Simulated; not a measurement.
## Geometry relaxation of W$_{15}$S$_{32}$ (charge −2) (part 1 of 3)

The run: geometry relaxation of W$_{15}$S$_{32}$ (defect cell, 47 atoms in the cell, total charge −2). Method and program: DFT PBE, scalar-relativistic, plane waves, PAW, no spin polarisation.

The structure derives from a Materials Project entry. It belongs to a series of runs on one base structure; here: W vacancy (site a), charge -2, atoms relaxed at the host's cell, started again with a moment of 0 μB.

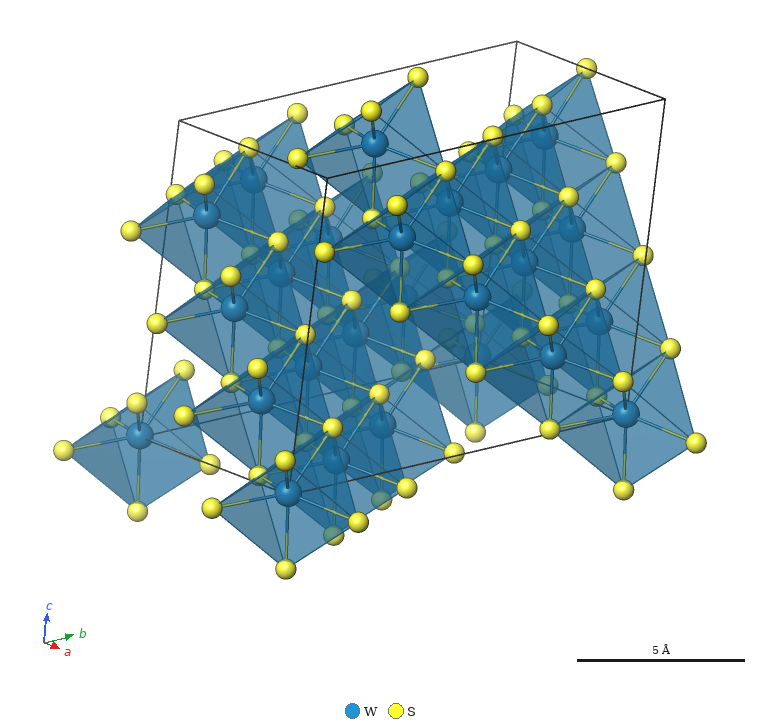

Fig. 1: The structure as given in the input (polyhedral view of the cell of the calculation, seen slightly off an axis; polyhedra are completed across the faces of the cell). An atom can appear more than once, as a periodic image.

## The input
```yaml
crystal:
  lattice:
    - [-6.375494846, 3.6808936656, 7.4744429926]
    - [0.0, -7.3617873312, 7.4744429926]
    - [6.375494846, 3.6808936656, 7.4744429926]
  atoms:
    - { symbol: W, position: [0.499371781, 0.4974047156, 0.005442569] }
    - { symbol: W, position: [0.7503293595, 0.2503293595, 0.0010123969] }
    - { symbol: W, position: [-0.0025952844, 0.755442569, 0.249371781] }
    - { symbol: W, position: [-0.0025952844, -0.000628219, 0.005442569] }
    - { symbol: W, position: [0.255442569, 0.4974047156, 0.249371781] }
    - { symbol: W, position: [0.5014948319, 0.2488269052, 0.2514948319] }
    - { symbol: W, position: [0.7503293595, 0.7510123969, 0.5003293595] }
    - { symbol: W, position: [0.7488269052, 0.0014948319, 0.2514948319] }
    - { symbol: W, position: [0.0012074663, 0.5012074663, 0.4994984878] }
    - { symbol: W, position: [0.2510123969, 0.2503293595, 0.5003293595] }
    - { symbol: W, position: [0.499371781, 0.755442569, 0.7474047156] }
    - { symbol: W, position: [0.5014948319, 0.0014948319, 0.4988269052] }
    - { symbol: W, position: [0.7494984878, 0.5012074663, 0.7512074663] }
    - { symbol: W, position: [0.0012074663, 0.2494984878, 0.7512074663] }
    - { symbol: W, position: [0.255442569, -0.000628219, 0.7474047156] }
    - { symbol: S, position: [0.6544844823, 0.1544844823, 0.4044844823] }
    - { symbol: S, position: [0.9015517702, 0.9050261804, 0.4053984072] }
    - { symbol: S, position: [0.1549319523, 0.6549319523, 0.3993844898] }
    - { symbol: S, position: [0.4050261804, 0.1553984072, 0.6515517702] }
    - { symbol: S, position: [0.4050261804, 0.4015517702, 0.4053984072] }
    - { symbol: S, position: [0.6553984072, 0.9050261804, 0.6515517702] }
    - { symbol: S, position: [0.9036715708, 0.653851114, 0.6536715708] }
    - { symbol: S, position: [0.1549319523, 0.1493844898, 0.9049319523] }
    - { symbol: S, position: [0.153851114, 0.4036715708, 0.6536715708] }
    - { symbol: S, position: [0.4076485007, 0.9076485007, 0.8960516328] }
    - { symbol: S, position: [0.6493844898, 0.6549319523, 0.9049319523] }
    - { symbol: S, position: [0.9015517702, 0.1553984072, 0.1550261804] }
    - { symbol: S, position: [0.9036715708, 0.4036715708, 0.903851114] }
    - { symbol: S, position: [0.1460516328, 0.9076485007, 0.1576485007] }
    - { symbol: S, position: [0.4076485007, 0.6460516328, 0.1576485007] }
    - { symbol: S, position: [0.6553984072, 0.4015517702, 0.1550261804] }
    - { symbol: S, position: [0.5134655439, 0.0134655439, 0.2634655439] }
    - { symbol: S, position: [0.7617374742, 0.7649650615, 0.2651015823] }
    - { symbol: S, position: [0.0168565608, 0.5168565608, 0.2611576826] }
    - { symbol: S, position: [0.2649650615, 0.0151015823, 0.5117374742] }
    - { symbol: S, position: [0.2649650615, 0.2617374742, 0.2651015823] }
    - { symbol: S, position: [0.5151015823, 0.7649650615, 0.5117374742] }
    - { symbol: S, position: [0.7641819045, 0.5142563139, 0.5141819045] }
    - { symbol: S, position: [0.0168565608, 0.0111576826, 0.7668565608] }
    - { symbol: S, position: [0.0142563139, 0.2641819045, 0.5141819045] }
    - { symbol: S, position: [0.2679027157, 0.7679027157, 0.7580846957] }
    - { symbol: S, position: [0.5111576826, 0.5168565608, 0.7668565608] }
    - { symbol: S, position: [0.7617374742, 0.0151015823, 0.0149650615] }
    - { symbol: S, position: [0.7641819045, 0.2641819045, 0.7642563139] }
    - { symbol: S, position: [0.0080846957, 0.7679027157, 0.0179027157] }
    - { symbol: S, position: [0.2679027157, 0.5080846957, 0.0179027157] }
    - { symbol: S, position: [0.5151015823, 0.2617374742, 0.0149650615] }
  host:
    lattice:
      - [1.5938737115, 0.9202234164, 7.4744429926]
      - [-1.5938737115, 0.9202234164, 7.4744429926]
      - [0.0, -1.8404468328, 7.4744429926]
    atoms:
      - { symbol: W, position: [0.0006774473, 0.0006774473, 0.0006774473] }
      - { symbol: S, position: [0.4040743331, 0.4040743331, 0.4040743331] }
      - { symbol: S, position: [0.2639482196, 0.2639482196, 0.2639482196] }
total_charge: -2
basis:
  ecutwfc: 420
  xc_grid: 2
kpoints:
  mp_grid: { grid: [1, 1, 1], shift: [0.0, 0.0, 0.0] }
hamiltonian:
  xc: pbe
scf:
  occupations: { method: gaussian, width: 0.01 }
output:
  forces: true
  stress: false
  eigenvalues: true
  charged_corrections:
    defect_position: [0.25067745, 0.75067745, 0.00067745]
    epsilon: [[11.5894, 0.0, 0.0], [0.0, 11.5894, 0.0], [0.0, 0.0, 3.2073]]
relax:
  adjacent_minimum: "off"
  f_tol: 0.025
  max_steps: 45
```

Machine: 4 threads of Arm Neoverse V1, 24 GiB of memory available, shared host.

Launched with:
```bash
dft run input.yaml --threads 4 --pin off --max-ram 10240MiB --backend cpu --events-out ev --progress --plain --runs-dir out
```

## The program's output
```
Engine: dft, aarch64-unknown-linux-gnu
Pseudopotentials: kind: paw
Pseudopotential: W, paw, valence charge 14, recommended cutoff 420 eV (normal), W.paw
Pseudopotential: S, paw, valence charge 6, recommended cutoff 420 eV (normal), S.paw
Functional definition: PBE
  parameter kappa = 0.804
  parameter beta = 0.06672455060314922
  exchange = pbe_x(kappa = kappa, mu = beta*pi^2/3)
  correlation = pbe_c(beta = beta)
Crystal: 47 atoms, lattice volume = 1052.440 Å³
Basis set: ecut = 420 eV, 20557 PW (Γ), exchange–correlation on 144×144×144 points (8 copies of the dense FFT grid, shifted against one another)
Bands: 249, of which v1, the nominal top of the filled ones, is band 202 counted from 1 (201 counted from 0)
Symmetry: 6 space group operations
Space group: R3m (ITA 160), of the structure as read, at distance tolerance 1.0e-4 Å
k-points: 1
Non-local potential: W, projectors of the file, l = 0: 3, l = 1: 2, l = 2: 2, l = 3: 1
Non-local potential: S, projectors of the file, l = 0: 2, l = 1: 2, l = 2: 2
PAW form: soft (Blöchl's): semilocal exchange-correlation on the pseudo side does not see the compensation charge
PAW one-centre angular grid: W, 590 points (default); XC on 64 Gauss nodes
PAW one-centre angular grid: S, 110 points (default); XC on 64 Gauss nodes
Initial density: superposition of atomic densities (neutral atoms scaled as one to the charged cell's electrons: chi_scale 0, normalization atom), corrected by the library's trained network
Initial wavefunctions: pseudopotential atomic-orbital guess
Functional: x = pbe(κ = 0.804, μ = 0.2195149727645171), c = pbe(β = 0.06672455060314922)
SCF iter   1: F=—  HF=-184657.611164 eV  |F-HF|=—  |Δ(HF+E_count)|=         —  Δρ=1.50e-2  dr2=9.77e0  ethr=1.77e-3  ⟨swp⟩=7.0  Hψ=958  notcnv=0  defer=26
preconditioner: auto → LDOS  [metal: Δε(μ)=0.000 eV  Ē_g=8.337 eV  σ=0.010 eV  W_gap=0.00  n_scr=214 (ndim 8)  ℏωp=19.3 eV  f_vac=0.190  D(μ)=225.67/eV (n_scr^D=4352)  β→1.0]
SCF iter   2: F=—  HF=-184656.595022 eV  |F-HF|=—  |Δ(HF+E_count)|=    1.02e0  Δρ=1.38e-2  dr2=2.70e0  ethr=1.77e-3  ⟨swp⟩=3.0  Hψ=384  notcnv=0  defer=39
SCF iter   3: F=—  HF=-184656.590871 eV  |F-HF|=—  |Δ(HF+E_count)|=   4.15e-3  Δρ=9.02e-3  dr2=2.87e0  ethr=6.70e-4  ⟨swp⟩=5.0  Hψ=341  notcnv=0  defer=39
SCF iter   4: F=—  HF=-184656.531085 eV  |F-HF|=—  |Δ(HF+E_count)|=   5.98e-2  Δρ=8.17e-3  dr2=2.41e0  ethr=6.70e-4  ⟨swp⟩=1.0  Hψ=287  notcnv=0  defer=39
SCF iter   5: F=—  HF=-184656.374618 eV  |F-HF|=—  |Δ(HF+E_count)|=   1.56e-1  Δρ=7.14e-3  dr2=1.44e0  ethr=5.96e-4  ⟨swp⟩=1.0  Hψ=210  notcnv=0  defer=39
SCF iter   6: F=—  HF=-184656.296918 eV  |F-HF|=—  |Δ(HF+E_count)|=   7.77e-2  Δρ=5.88e-3  dr2=8.75e-1  ethr=3.56e-4  ⟨swp⟩=3.0  Hψ=229  notcnv=0  defer=39
SCF iter   7: F=—  HF=-184656.247013 eV  |F-HF|=—  |Δ(HF+E_count)|=   4.99e-2  Δρ=4.99e-3  dr2=5.53e-1  ethr=2.17e-4  ⟨swp⟩=3.0  Hψ=216  notcnv=0  defer=39
SCF iter   8: F=—  HF=-184656.214847 eV  |F-HF|=—  |Δ(HF+E_count)|=   3.22e-2  Δρ=3.89e-3  dr2=3.73e-1  ethr=1.37e-4  ⟨swp⟩=3.0  Hψ=295  notcnv=0  defer=40
SCF iter   9: F=—  HF=-184656.185957 eV  |F-HF|=—  |Δ(HF+E_count)|=   2.89e-2  Δρ=2.73e-3  dr2=2.00e-1  ethr=9.22e-5  ⟨swp⟩=3.0  Hψ=332  notcnv=0  defer=40
SCF iter  10: F=—  HF=-184656.175137 eV  |F-HF|=—  |Δ(HF+E_count)|=   1.08e-2  Δρ=1.97e-3  dr2=1.03e-1  ethr=4.96e-5  ⟨swp⟩=3.0  Hψ=315  notcnv=0  defer=40
SCF iter  11: F=—  HF=-184656.173844 eV  |F-HF|=—  |Δ(HF+E_count)|=   1.29e-3  Δρ=1.59e-3  dr2=7.74e-2  ethr=2.55e-5  ⟨swp⟩=4.0  Hψ=317  notcnv=0  defer=40
SCF iter  12: F=—  HF=-184656.170509 eV  |F-HF|=—  |Δ(HF+E_count)|=   3.33e-3  Δρ=1.28e-3  dr2=4.78e-2  ethr=1.92e-5  ⟨swp⟩=2.0  Hψ=215  notcnv=0  defer=40
SCF iter  13: F=—  HF=-184656.166702 eV  |F-HF|=—  |Δ(HF+E_count)|=   3.81e-3  Δρ=8.97e-4  dr2=2.09e-2  ethr=1.18e-5  ⟨swp⟩=4.0  Hψ=242  notcnv=0  defer=40
SCF iter  14: F=—  HF=-184656.165966 eV  |F-HF|=—  |Δ(HF+E_count)|=   7.36e-4  Δρ=6.10e-4  dr2=1.07e-2  ethr=5.17e-6  ⟨swp⟩=3.0  Hψ=313  notcnv=0  defer=40
SCF iter  15: F=—  HF=-184656.168703 eV  |F-HF|=—  |Δ(HF+E_count)|=   2.74e-3  Δρ=5.09e-4  dr2=7.64e-3  ethr=2.64e-6  ⟨swp⟩=2.0  Hψ=253  notcnv=0  defer=40
SCF iter  16: F=—  HF=-184656.168714 eV  |F-HF|=—  |Δ(HF+E_count)|=   1.08e-5  Δρ=4.14e-4  dr2=4.38e-3  ethr=1.89e-6  ⟨swp⟩=2.0  Hψ=223  notcnv=0  defer=40
SCF iter  17: F=—  HF=-184656.168746 eV  |F-HF|=—  |Δ(HF+E_count)|=   3.20e-5  Δρ=3.33e-4  dr2=3.92e-3  ethr=1.08e-6  ⟨swp⟩=3.0  Hψ=385  notcnv=0  defer=40
SCF iter  18: F=—  HF=-184656.168532 eV  |F-HF|=—  |Δ(HF+E_count)|=   2.14e-4  Δρ=2.23e-4  dr2=1.63e-3  ethr=9.70e-7  ⟨swp⟩=2.0  Hψ=306  notcnv=0  defer=40
SCF iter  19: F=—  HF=-184656.168577 eV  |F-HF|=—  |Δ(HF+E_count)|=   4.47e-5  Δρ=1.71e-4  dr2=1.04e-3  ethr=4.03e-7  ⟨swp⟩=2.0  Hψ=292  notcnv=0  defer=40
SCF iter  20: F=—  HF=-184656.168604 eV  |F-HF|=—  |Δ(HF+E_count)|=   2.74e-5  Δρ=1.43e-4  dr2=7.83e-4  ethr=2.57e-7  ⟨swp⟩=2.0  Hψ=292  notcnv=0  defer=40
SCF iter  21: F=—  HF=-184656.168613 eV  |F-HF|=—  |Δ(HF+E_count)|=   9.07e-6  Δρ=1.14e-4  dr2=4.40e-4  ethr=1.94e-7  ⟨swp⟩=2.0  Hψ=215  notcnv=0  defer=40
SCF iter  22: F=—  HF=-184656.168617 eV  |F-HF|=—  |Δ(HF+E_count)|=   4.11e-6  Δρ=9.14e-5  dr2=2.73e-4  ethr=1.09e-7  ⟨swp⟩=2.0  Hψ=213  notcnv=0  defer=40
SCF iter  23: F=—  HF=-184656.168608 eV  |F-HF|=—  |Δ(HF+E_count)|=   9.53e-6  Δρ=7.52e-5  dr2=1.57e-4  ethr=6.76e-8  ⟨swp⟩=2.0  Hψ=220  notcnv=0  defer=40
SCF iter  24: F=—  HF=-184656.168596 eV  |F-HF|=—  |Δ(HF+E_count)|=   1.18e-5  Δρ=4.95e-5  dr2=7.70e-5  ethr=3.89e-8  ⟨swp⟩=2.0  Hψ=306  notcnv=0  defer=40
SCF iter  25: F=—  HF=-184656.168585 eV  |F-HF|=—  |Δ(HF+E_count)|=   1.06e-5  Δρ=2.96e-5  dr2=3.01e-5  ethr=1.91e-8  ⟨swp⟩=2.0  Hψ=314  notcnv=0  defer=40
SCF iter  26: F=—  HF=-184656.168586 eV  |F-HF|=—  |Δ(HF+E_count)|=   4.10e-7  Δρ=2.15e-5  dr2=1.89e-5  ethr=7.46e-9  ⟨swp⟩=3.0  Hψ=251  notcnv=0  defer=39
SCF iter  27: F=-184656.168578 eV  HF=-184656.168586 eV  |F-HF|=8.26e-6  |Δ(HF+E_count)|=   4.13e-7  Δρ=1.78e-5  dr2=1.16e-5  ethr=3.87e-9  ⟨swp⟩=12.0  Hψ=1144  notcnv=0
SCF 1 converged in 27 iterations: F = -184656.168578 eV  dr2 = 1.16e-5
  greatest PAW one-centre occupation: 1.000 electrons in one spin orbital (limit 2), on the W atom at site 4 (counted from 0), in its partial waves of l = 0
relax step   1: F+E_penalty+E_count = -184656.16857775 eV  Δ(F+E_penalty+E_count) = +0.000e0 eV  max|allowed force component| = 2.598e-2 eV/Å  Δτ_max = 0.0000 Å  (27 SCF iters, dr2 threshold 1.56e-5 eV, accepted)
Initial density: handed on by an earlier stage of this run
Initial wavefunctions: those handed on with the density
iter 1 solved again at ethr=9.21e-8 eV; its pass at ethr=3.10e-3 eV (dr2=3.72e-4 eV) is discarded
SCF iter   1: F=—  HF=-184656.165279 eV  |F-HF|=—  |Δ(HF+E_count)|=         —  Δρ=2.22e-4  dr2=3.82e-4  ethr=9.21e-8  ⟨swp⟩=3.0  Hψ=794  notcnv=0  defer=39
preconditioner: auto → LDOS  [metal: Δε(μ)=0.000 eV  Ē_g=8.187 eV  σ=0.010 eV  W_gap=0.00  n_scr=214 (ndim 8)  ℏωp=19.3 eV  f_vac=0.183  D(μ)=225.68/eV (n_scr^D=4352)  β→1.0]
SCF iter   2: F=—  HF=-184656.165192 eV  |F-HF|=—  |Δ(HF+E_count)|=   8.66e-5  Δρ=9.55e-5  dr2=1.96e-4  ethr=9.21e-8  ⟨swp⟩=2.0  Hψ=349  notcnv=0  defer=39
SCF iter   3: F=—  HF=-184656.165160 eV  |F-HF|=—  |Δ(HF+E_count)|=   3.27e-5  Δρ=5.39e-5  dr2=5.87e-5  ethr=4.84e-8  ⟨swp⟩=2.0  Hψ=327  notcnv=0  defer=39
SCF iter   4: F=—  HF=-184656.168410 eV  |F-HF|=—  |Δ(HF+E_count)|=   3.25e-3  Δρ=4.75e-5  dr2=5.58e-5  ethr=1.45e-8  ⟨swp⟩=2.0  Hψ=300  notcnv=0  defer=39
SCF iter   5: F=—  HF=-184656.168410 eV  |F-HF|=—  |Δ(HF+E_count)|=   1.63e-7  Δρ=4.34e-5  dr2=4.64e-5  ethr=1.38e-8  ⟨swp⟩=1.0  Hψ=210  notcnv=0  defer=39
SCF iter   6: F=—  HF=-184656.168409 eV  |F-HF|=—  |Δ(HF+E_count)|=   9.27e-7  Δρ=3.32e-5  dr2=2.69e-5  ethr=1.15e-8  ⟨swp⟩=1.0  Hψ=210  notcnv=0  defer=39
SCF iter   7: F=—  HF=-184656.168408 eV  |F-HF|=—  |Δ(HF+E_count)|=   7.41e-7  Δρ=2.71e-5  dr2=1.69e-5  ethr=6.65e-9  ⟨swp⟩=2.0  Hψ=221  notcnv=0  defer=39
SCF iter   8: F=—  HF=-184656.168408 eV  |F-HF|=—  |Δ(HF+E_count)|=   2.68e-7  Δρ=2.40e-5  dr2=1.20e-5  ethr=4.18e-9  ⟨swp⟩=1.0  Hψ=210  notcnv=0  defer=39
SCF iter   9: F=—  HF=-184656.168408 eV  |F-HF|=—  |Δ(HF+E_count)|=   3.53e-7  Δρ=1.94e-5  dr2=8.07e-6  ethr=2.98e-9  ⟨swp⟩=1.0  Hψ=210  notcnv=0  defer=39
SCF iter  10: F=—  HF=-184656.168407 eV  |F-HF|=—  |Δ(HF+E_count)|=   7.06e-7  Δρ=1.22e-5  dr2=3.67e-6  ethr=2.00e-9  ⟨swp⟩=2.0  Hψ=265  notcnv=0  defer=39
SCF iter  11: F=—  HF=-184656.168407 eV  |F-HF|=—  |Δ(HF+E_count)|=   3.18e-7  Δρ=8.90e-6  dr2=1.66e-6  ethr=9.07e-10  ⟨swp⟩=2.0  Hψ=244  notcnv=0  defer=39
SCF iter  12: F=—  HF=-184656.168407 eV  |F-HF|=—  |Δ(HF+E_count)|=   1.01e-7  Δρ=6.90e-6  dr2=1.21e-6  ethr=4.12e-10  ⟨swp⟩=2.0  Hψ=270  notcnv=0  defer=39
SCF iter  13: F=—  HF=-184656.168407 eV  |F-HF|=—  |Δ(HF+E_count)|=   5.40e-8  Δρ=5.41e-6  dr2=7.57e-7  ethr=3.00e-10  ⟨swp⟩=2.0  Hψ=223  notcnv=0  defer=39
SCF iter  14: F=—  HF=-184656.168407 eV  |F-HF|=—  |Δ(HF+E_count)|=   3.40e-8  Δρ=4.20e-6  dr2=5.26e-7  ethr=1.87e-10  ⟨swp⟩=2.0  Hψ=212  notcnv=0  defer=39
SCF iter  15: F=—  HF=-184656.168407 eV  |F-HF|=—  |Δ(HF+E_count)|=   2.64e-8  Δρ=3.30e-6  dr2=4.00e-7  ethr=1.30e-10  ⟨swp⟩=2.0  Hψ=212  notcnv=0  defer=39
SCF iter  16: F=—  HF=-184656.168407 eV  |F-HF|=—  |Δ(HF+E_count)|=   1.11e-9  Δρ=2.87e-6  dr2=3.07e-7  ethr=9.90e-11  ⟨swp⟩=2.0  Hψ=212  notcnv=0  defer=39
SCF iter  17: F=—  HF=-184656.168407 eV  |F-HF|=—  |Δ(HF+E_count)|=   2.96e-8  Δρ=2.26e-6  dr2=1.71e-7  ethr=7.59e-11  ⟨swp⟩=2.0  Hψ=324  notcnv=0  defer=39
SCF iter  18: F=-184656.168407 eV  HF=-184656.168407 eV  |F-HF|=3.35e-8  |Δ(HF+E_count)|=   1.88e-8  Δρ=1.74e-6  dr2=6.56e-8  ethr=2.48e-11  ⟨swp⟩=8.0  Hψ=944  notcnv=0
SCF 2 converged in 18 iterations: F = -184656.168407 eV  dr2 = 6.56e-8
relax step   2: F+E_penalty+E_count = -184656.16840683 eV  Δ(F+E_penalty+E_count) = +1.709e-4 eV  max|allowed force component| = 2.559e-2 eV/Å  Δτ_max = 0.0045 Å  (18 SCF iters, rejected (line search))
```

Time and hardware: the PBE relaxation behind this (47 atoms in its input) took 60 s of wall time on 4 threads of Arm Neoverse V1. The machine was shared, so the time is rough. The program was a development build.
